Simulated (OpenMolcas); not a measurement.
Run report: Cu²⁺, multiconfigurational calculation

- system: Cu²⁺, among 4 point charges of −1 e at 1.77 Å, square (D4h), whose field is part of the energies.
- method: state-averaged SS-CASPT2, IPEA shift 0.25, imaginary shift 0.1 hartree, closed shells 3s 3p correlated, active space 9 electrons in the shell 3d, basis ANO-RCC-VDZP, DKH2 scalar Hamiltonian, spin-orbit coupling by RASSI with atomic mean-field integrals (OpenMolcas)

## Log (extracts)
```
--- CASPT2 ---
Orbital specifications:
      -----------------------

      Symmetry species                           1   2
                                                ag  au
      Frozen orbitals                            2   3
      Inactive orbitals                          1   3
      Active orbitals                            5   0
      Secondary orbitals                         7  13
      Deleted orbitals                           0   0
      Number of basis functions                 15  19
Type of calculation                        SS-CASPT2
      Fock operator                              state-specific
      IPEA shift                                 0.25
      Real shift                                 0.00
      Imaginary shift                            0.10
      The input orbitals will be transformed to quasi-canonical
Reference energy:       -1654.6377072285
      E2 (Non-variational):      -0.5300509850
      Shift correction:          -0.0001260404
      E2 (Variational):          -0.5301770255
      Total energy:           -1655.1678842540
      Residual norm:              0.0000006649
      Reference weight:           0.93077
      Contributions to the CASPT2 correlation energy
      Active & Virtual Only:         -0.3050240798
      One Inactive Excited:          -0.1756072587
      Two Inactive Excited:          -0.0494196466
Reference energy:       -1654.6246281284
      E2 (Non-variational):      -0.5278742410
      Shift correction:          -0.0001249409
      E2 (Variational):          -0.5279991819
      Total energy:           -1655.1526273102
      Residual norm:              0.0000000759
      Reference weight:           0.93119
      Contributions to the CASPT2 correlation energy
      Active & Virtual Only:         -0.3034329037
      One Inactive Excited:          -0.1750617626
      Two Inactive Excited:          -0.0493795747
::    CASPT2 Root  1     Total energy:  -1655.16788425
::    CASPT2 Root  2     Total energy:  -1655.15262731
::    CASPT2 Root  3     Total energy:  -1655.12618829
::    CASPT2 Root  4     Total energy:  -1655.12618829
::    CASPT2 Root  5     Total energy:  -1655.11725721
```

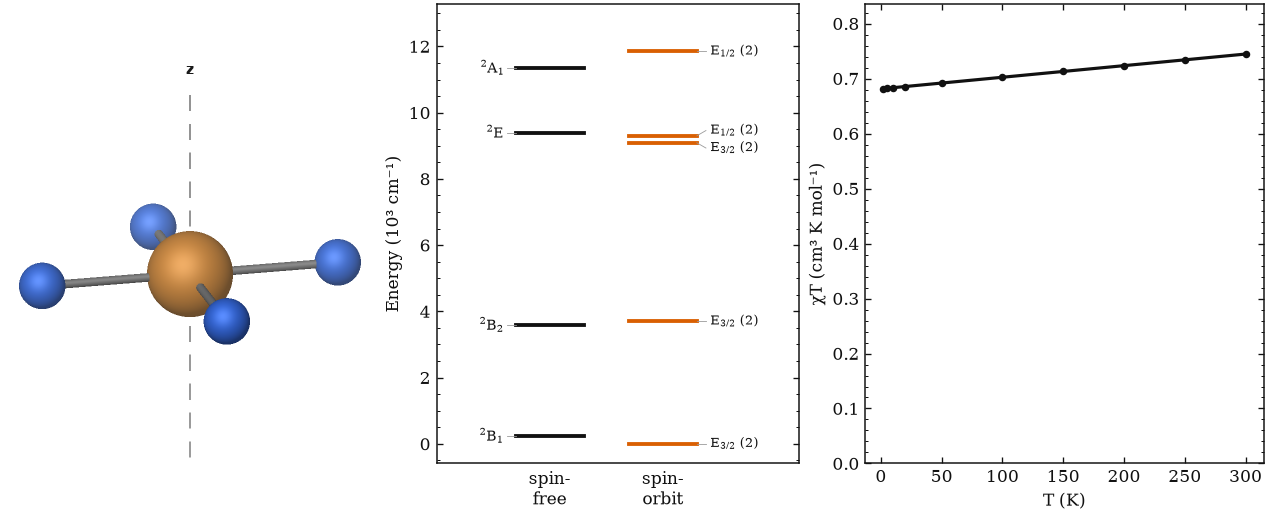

Fig. 1: Cu²⁺ (3d⁹) among 4 point charges of −1 e at 1.77 Å, arranged as: square (D4h), with its levels and susceptibility. Labels give the representation in O, Td, D4 or D3 as the site allows (double group for half-integer spin) where it could be assigned and, in brackets, the degeneracy; spin-free states, where drawn, share the zero of the spin-orbit levels. Powder susceptibility by Van Vleck's formula. The ground level is E₃/₂, a Kramers doublet, 100 % from states of spin multiplicity 2. Its principal g values are 1.96, 1.96 and 3.75. The next level lies at 3,700 cm⁻¹ (E₃/₂). The lowest spin-free state is ²B₁, from the free-ion D term; of the same spin there follow at 3,350 cm⁻¹ (²B₂), 9,150 cm⁻¹ (²E) and 11,100 cm⁻¹ (²A₁) above it. χT is 0.682 cm³ K mol⁻¹ at 2 K and 0.745 at 300 K, an effective moment of 2.44 μB.

## Input file
```
&GATEWAY
Coord
1

Cu 0.0 0.0 0.0
Basis=ANO-RCC-VDZP
Group=XYZ
NoMove
AngMom=0.0 0.0 0.0
AMFI
XField
2 Angstrom 0
1.770000 0.000000 0.000000 -1.000000
0.000000 1.770000 0.000000 -1.000000
&SEWARD
&RASSCF
FileOrb=start.orb
Symmetry=1
Spin=2
nActEl=9 0 0
Inactive=3 6
Ras2=5 0
CIRoot=5 5 1
SDav=5
CIMx=300
Iter=120 100
PrWF=0.3
OrbListing=Nothing
MaxOrb=0
>>> COPY $Project.JobIph JOB001
&RASSI
NrOfJobIphs=1 5
1 2 3 4 5
IphNames
JOB001
EJob
SpinOrbit
DIPRint=1.0
SOCoupling=1000.0
Subsets=2
Property=9
'ANGMOM' 1 'ANGMOM' 2 'ANGMOM' 3 'MLTPL  1' 1 'MLTPL  1' 2 'MLTPL  1' 3
'AMFI' 1 'AMFI' 2 'AMFI' 3
SOProperty=3
'ANGMOM' 1 'ANGMOM' 2 'ANGMOM' 3
>>> COPY JOB001 $Project.JobIph
&CASPT2
Multistate=5 1 2 3 4 5
NoMult
Frozen=2 3
IPEA=0.25
Imaginary=0.1
MaxIter=60
WThr=0.0 0.3 0.05
PrWF=0.5
NoMix
```

The file start.orb holds starting orbitals from an earlier step. A driver script formed the levels outside the program, from RASSI's spin-orbit matrix and the CASPT2 energies (for multi-state variants, the effective Hamiltonian), averaged over the components of each term or state. The log and the time are those of the CASPT2 step.

Launched with:
```bash
OMP_NUM_THREADS=1 MOLCAS_MEM=1689 MOLCAS_PROJECT=a pymolcas a.inp > a.log  # once for each step of the input, in one work folder
```

## Key numbers

- outcome: converged
- energy of the lowest spin-free term: −1655.16788 hartree
- energy of the lowest spin-orbit level: −1655.16895 hartree
- CASPT2 correlation energy: −0.5302 hartree
- largest spread among components of a term: 0.0 cm⁻¹
- lowest reference weight: 0.931
- hardware: 1 thread of Arm Neoverse V2, 128 GiB of memory available, shared host

## Remarks

To bear in mind: point charges lack covalency, field too small at true ligand charges.

Time and hardware: the OpenMolcas run behind this took 0.41 s of wall time on one thread of Arm Neoverse V2. The machine was shared with other jobs.
